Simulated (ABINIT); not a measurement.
**NbRh: workfunction calculation (part 1 of 2)**

System: NbRh (slab, 6 atoms in the cell).
Method: Kohn-Sham DFT of a periodic cell, PBE, JTH PAW PBE v2.0, no spin polarisation (ABINIT 10.8.3).

The structure derives from an entry of the Crystallography Open Database.

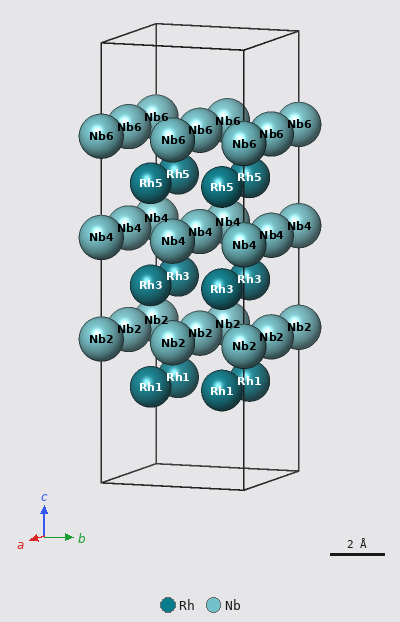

*The structure as given in the input (spheres-only view of the 2 × 2 repeat of the cell, with the vacuum cut short, seen slightly off an axis; atoms are numbered from 1 in the order of the input). An atom can appear more than once, as a periodic image.*

Input:
```
# Pseudopotentials
pp_dirpath "./"
pseudos "Rh.GGA_PBE-JTH.xml, Nb.GGA_PBE-JTH.xml"

# Structure
acell 3*1.0 Angstrom
rprim
     2.8420000000     0.0000000000     0.0000000000
     0.0000000000     2.8420000000     0.0000000000
     0.0000000000     0.0000000000    24.5225000000
ntypat 2
znucl 45 41
natom 6
typat 1 2 1 2 1 2
xred
     0.5000000000     0.5000000000     0.3058415700
     0.0000000000     0.0000000000     0.3835049400
     0.5000000000     0.5000000000     0.4611683100
     0.0000000000     0.0000000000     0.5390480700
     0.5000000000     0.5000000000     0.6175050300
     0.0000000000     0.0000000000     0.6941251100
chkprim 0
chksymtnons 0
tolsym 1.0e-6

# Plane-wave basis
ecut 16.0
pawecutdg 32.0
pawxcdev 0

# k points
kptopt 1
ngkpt 9 9 1
nshiftk 1
shiftk 0.0 0.0 0.0

# Exchange and correlation
ixc 11

# Bands and occupations
nband 54
occopt 3
tsmear 0.05 eV

# SCF cycle
nstep 120
tolvrs 1.0e-9

# Output
iomode 3
prtwf 0
prteig 0
prtebands 0
enunit 1
prtden 1
prtvha 1
prtvclmb 1
prtpot 1
```

Launched with:
```bash
mpirun --bind-to none -np 4 abinit run.abi > log 2>&1
```

What the program printed:
```
.Version 10.8.3 of ABINIT
 Symmetries : space group P4 m m (# 99); Bravais tP (primitive tetrag.)
================================================================================
 Values of the parameters that define the memory need of the present run
     intxc =       0    ionmov =       0      iscf =      17    lmnmax =      18
     lnmax =       6     mgfft =     180  mpssoang =       3    mqgrid =   11801
     natom =       6  nloc_mem =       2    nspden =       1   nspinor =       1
    nsppol =       1      nsym =       8    n1xccc =       1    ntypat =       2
    occopt =       3   xclevel =       2
       mpw =        4116          nfft =       72000          nkpt =          15
Pmy_natom=         2
 PAW method is used; the additional fine FFT grid is defined by:
   mgfftf=       240    nfftf =    216000
================================================================================
================================================================================

--------------------------------------------------------------------------------
------------- Echo of variables that govern the present computation ------------
--------------------------------------------------------------------------------
 -outvars: echo values of preprocessed input variables --------
            acell      1.8897261259E+00  1.8897261259E+00  1.8897261259E+00 Bohr
              amu      1.02905500E+02  9.29063800E+01
          chkprim           0
      chksymtnons           0
             ecut      1.60000000E+01 Hartree
           enunit           1
              ixc          11
         kptrlatt        9    0    0      0    9    0      0    0    1
          kptrlen      4.83354148E+01
            natom           6
            nband          54
            ngfft          20      20     180
          ngfftdg          30      30     240
             nkpt          15
            nstep         120
             nsym           8
           ntypat           2
           occopt           3
        pawecutdg      3.20000000E+01 Hartree
         pawxcdev           0
        prtebands           0
           prteig           0
           prtpot           1
         prtvclmb           1
           prtvha           1
            prtwf           0
            rprim      2.8420000000E+00  0.0000000000E+00  0.0000000000E+00
                       0.0000000000E+00  2.8420000000E+00  0.0000000000E+00
                       0.0000000000E+00  0.0000000000E+00  2.4522500000E+01
          spgroup          99
           tolsym      1.00000000E-06
           tolvrs      1.00000000E-09
           tsmear      1.83746611E-03 Hartree
            typat      1  2  1  2  1  2
           useylm           1
           xangst      1.4210000000E+00  1.4210000000E+00  7.4999999003E+00
                       0.0000000000E+00  0.0000000000E+00  9.4044998911E+00
                       1.4210000000E+00  1.4210000000E+00  1.1308999882E+01
                       0.0000000000E+00  0.0000000000E+00  1.3218806297E+01
                       1.4210000000E+00  1.4210000000E+00  1.5142767098E+01
                       0.0000000000E+00  0.0000000000E+00  1.7021683010E+01
            xcart      2.6853008249E+00  2.6853008249E+00  1.4172945756E+01
                       0.0000000000E+00  0.0000000000E+00  1.7771929145E+01
                       2.6853008249E+00  2.6853008249E+00  2.1370912535E+01
                       0.0000000000E+00  0.0000000000E+00  2.4979923612E+01
                       2.6853008249E+00  2.6853008249E+00  2.8615682604E+01
                       0.0000000000E+00  0.0000000000E+00  3.2166319091E+01
             xred      5.0000000000E-01  5.0000000000E-01  3.0584157000E-01
                       0.0000000000E+00  0.0000000000E+00  3.8350494000E-01
                       5.0000000000E-01  5.0000000000E-01  4.6116831000E-01
                       0.0000000000E+00  0.0000000000E+00  5.3904807000E-01
                       5.0000000000E-01  5.0000000000E-01  6.1750503000E-01
                       0.0000000000E+00  0.0000000000E+00  6.9412511000E-01
            znucl       45.00000   41.00000

================================================================================

 chkinp: Checking input parameters for consistency.

================================================================================
== DATASET  1 ==================================================================

--- !DatasetInfo
iteration_state: {dtset: 1, }
dimensions: {natom: 6, nkpt: 15, mband: 54, nsppol: 1, nspinor: 1, nspden: 1, mpw: 4116, }
cutoff_energies: {ecut:  16.0, pawecutdg:  32.0, }
electrons: {nelect:   9.00000000E+01, charge:   0.00000000E+00, occopt:   3.00000000E+00, tsmear:   1.83746611E-03, }
meta: {optdriver: 0, ionmov: 0, optcell: 0, iscf: 17, paral_kgb: 0, }
...

 Exchange-correlation functional for the present dataset will be:
  GGA: Perdew-Burke-Ernzerhof functional - ixc=11
  J.P.Perdew, K.Burke, M.Ernzerhof, PRL 77, 3865 (1996)

 Real(R)+Recip(G) space primitive vectors, cartesian coordinates (Bohr,Bohr^-1):
 R(1)=  5.3706016  0.0000000  0.0000000  G(1)=  0.1861989  0.0000000  0.0000000
 R(2)=  0.0000000  5.3706016  0.0000000  G(2)=  0.0000000  0.1861989  0.0000000
 R(3)=  0.0000000  0.0000000 46.3408089  G(3)=  0.0000000  0.0000000  0.0215793
 Unit cell volume ucvol=  1.3366247E+03 bohr^3
 Angles (23,13,12)=  9.00000000E+01  9.00000000E+01  9.00000000E+01 degrees

 Coarse grid specifications (used for wave-functions):

 getcut: wavevector=  0.0000  0.0000  0.0000  ngfft=  20  20 180
         ecut(hartree)=     16.000   => boxcut(ratio)=   2.06815

 Fine grid specifications (used for densities):

 getcut: wavevector=  0.0000  0.0000  0.0000  ngfft=  30  30 240
         ecut(hartree)=     32.000   => boxcut(ratio)=   2.03380

--- Pseudopotential description ------------------------------------------------
- pspini: atom type   1  psp file is ./Rh.GGA_PBE-JTH.xml
 Pseudopotential format is: paw10
 basis_size (lnmax)=  6 (lmn_size= 18), orbitals=   0   0   1   1   2   2
 Spheres core radius: rc_sph= 2.21251062
 Shapefunction is SIN type: shapef(r)=[sin(pi*r/rshp)/(pi*r/rshp)]**2
 Radius for shape functions =  2.00372819
 Compensation charge density is not taken into account in XC energy/potential

- pspini: atom type   2  psp file is ./Nb.GGA_PBE-JTH.xml
 Pseudopotential format is: paw10
 basis_size (lnmax)=  6 (lmn_size= 18), orbitals=   0   0   1   1   2   2
 Spheres core radius: rc_sph= 2.22094190
 Shapefunction is BESSEL type: shapef(r,l)=aa(1,l)*jl(q(1,l)*r)+aa(2,l)*jl(q(2,l)*r)
 Radius for shape functions =  1.90969629
 Compensation charge density is not taken into account in XC energy/potential

   1.01731595E+04                                ecore*ucvol(ha*bohr**3)
--------------------------------------------------------------------------------

================================================================================

--- !BeginCycle
iteration_state: {dtset: 1, }
solver: {iscf: 17, nstep: 120, nline: 4, wfoptalg: 10, }
tolerances: {tolvrs: 1.00E-09, }
...

     iter   Etot(hartree)      deltaE(h)  residm     nres2
 ETOT  1  -502.37908077666    -5.024E+02 5.839E+00 5.850E+01
 ETOT  2  -507.79444800180    -5.415E+00 3.927E-02 1.722E+02
 ETOT  3  -506.89113839506     9.033E-01 1.185E-01 1.569E+01
 ETOT  4  -506.86673608512     2.440E-02 3.455E-02 7.215E+00
 ETOT  5  -506.86648076333     2.553E-04 9.818E-03 4.582E+00
 ETOT  6  -506.87234924034    -5.868E-03 4.433E-03 5.614E+00
 ETOT  7  -506.84984632758     2.250E-02 2.741E-03 1.902E-01
 ETOT  8  -506.84949199275     3.543E-04 2.077E-03 6.831E-02
 ETOT  9  -506.84905169469     4.403E-04 1.132E-03 8.713E-02
 ETOT 10  -506.84886750475     1.842E-04 1.288E-03 3.115E-02
 ETOT 11  -506.84812180915     7.457E-04 8.769E-04 1.903E-02
 ETOT 12  -506.84803139192     9.042E-05 9.648E-04 1.079E-02
 ETOT 13  -506.84784422358     1.872E-04 6.085E-04 8.357E-03
 ETOT 14  -506.84764206147     2.022E-04 6.494E-04 6.772E-03
 ETOT 15  -506.84727486704     3.672E-04 4.141E-04 4.217E-03
 ETOT 16  -506.84702973861     2.451E-04 3.602E-04 3.092E-03
 ETOT 17  -506.84675917260     2.706E-04 3.085E-04 2.293E-03
 ETOT 18  -506.84667905248     8.012E-05 3.143E-04 2.045E-03
 ETOT 19  -506.84653211138     1.469E-04 2.608E-04 1.624E-03
 ETOT 20  -506.84638135282     1.508E-04 2.506E-04 1.327E-03
 ETOT 21  -506.84629509707     8.626E-05 2.462E-04 1.175E-03
 ETOT 22  -506.84621476420     8.033E-05 1.862E-04 1.065E-03
 ETOT 23  -506.84617114350     4.362E-05 2.106E-04 9.992E-04
 ETOT 24  -506.84608866806     8.248E-05 1.326E-04 8.841E-04
 ETOT 25  -506.84600942954     7.924E-05 1.742E-04 7.767E-04
 ETOT 26  -506.84599103264     1.840E-05 9.534E-05 7.474E-04
 ETOT 27  -506.84585708203     1.340E-04 1.387E-04 5.339E-04
 ETOT 28  -506.84582173969     3.534E-05 6.974E-05 4.634E-04
 ETOT 29  -506.84570704933     1.147E-04 1.077E-04 2.048E-04
 ETOT 30  -506.84568298972     2.406E-05 5.726E-05 1.184E-04
 ETOT 31  -506.84567121617     1.177E-05 6.504E-05 7.309E-05
 ETOT 32  -506.84565570279     1.551E-05 4.085E-05 4.041E-05
 ETOT 33  -506.84564671573     8.987E-06 4.404E-05 1.749E-05
 ETOT 34  -506.84564786472    -1.149E-06 2.722E-05 1.132E-05
 ETOT 35  -506.84564942675    -1.562E-06 2.732E-05 8.381E-06
 ETOT 36  -506.84564959401    -1.673E-07 1.760E-05 7.600E-06
 ETOT 37  -506.84565121478    -1.621E-06 1.750E-05 5.787E-06
 ETOT 38  -506.84565168957    -4.748E-07 1.137E-05 5.135E-06
 ETOT 39  -506.84565340343    -1.714E-06 1.069E-05 3.047E-06
 ETOT 40  -506.84565455841    -1.155E-06 7.903E-06 2.135E-06
 ETOT 41  -506.84565449058     6.783E-08 6.541E-06 2.044E-06
 ETOT 42  -506.84565628320    -1.793E-06 5.232E-06 1.311E-06
 ETOT 43  -506.84565851335    -2.230E-06 4.859E-06 6.447E-07
 ETOT 44  -506.84565868155    -1.682E-07 3.399E-06 5.989E-07
 ETOT 45  -506.84565975108    -1.070E-06 4.541E-06 4.012E-07
 ETOT 46  -506.84566083499    -1.084E-06 2.448E-06 2.445E-07
 ETOT 47  -506.84566122606    -3.911E-07 4.233E-06 2.049E-07
 ETOT 48  -506.84566222784    -1.002E-06 2.261E-06 1.112E-07
 ETOT 49  -506.84566274755    -5.197E-07 3.975E-06 6.823E-08
 ETOT 50  -506.84566300908    -2.615E-07 2.087E-06 5.232E-08
```

Timing: the ABINIT run behind this took 3.6 min on 4 MPI ranks of Arm Neoverse V1. The host was shared with other jobs, which can slow a run.
